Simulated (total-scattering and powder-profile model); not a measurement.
# Reading crystallite size from peak widths: Sr₂CrClO₄

Sr₂CrClO₄ in the orthorhombic space group Pbcm, a = 6.609 Å, b = 7.559 Å and c = 11.566 Å (computed by DFT). The lines were simulated for Cu Kα₁ radiation with everything equal but the crystallites: large ones, ones of 8 nm and 5 nm, and ones with a microstrain of 0.1 %. The left panel shows the shape that the simulation gives one line, without its neighbours; the right one shows the widths of all lines.

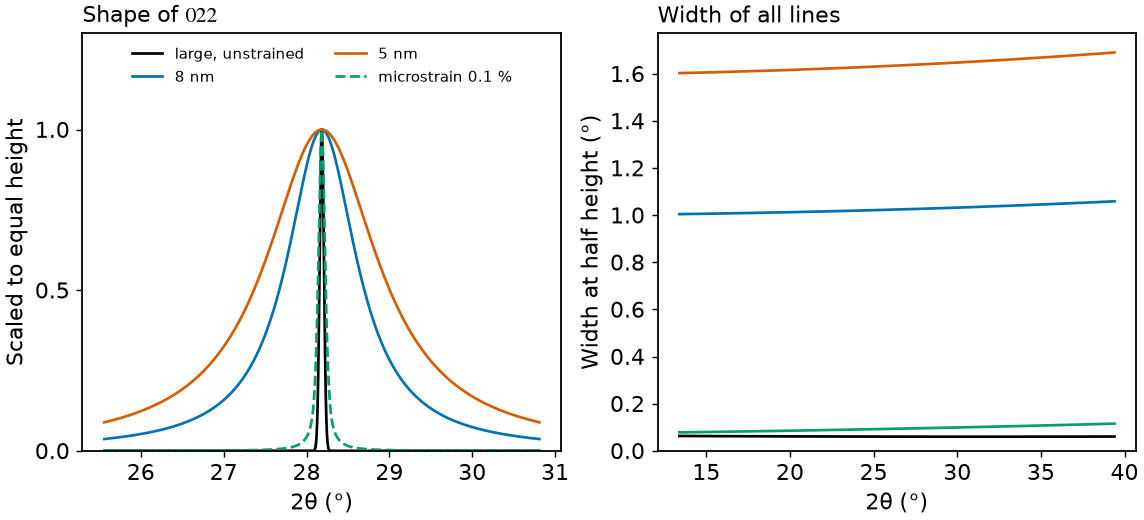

(022) at 28.2° is 0.060° wide for large, unstrained crystallites, which is the instrument's share, and 1.641° for crystallites of 5 nm. Scherrer's formula D = 0.9λ/(β cos θ), with the difference of 1.581° as β, gives 5.2 nm, close to the 5 nm put in. Microstrain, a spread of the lattice constants, broadens lines by 4ε tan θ and so acts most at high angles (0.078° to 0.116° wide over this range at 0.1 %), while the size broadens them by 1/cos θ, nearly evenly at low angles. That difference tells the two apart. Whether Sr₂CrClO₄ takes this structure at room conditions isn't tested here.
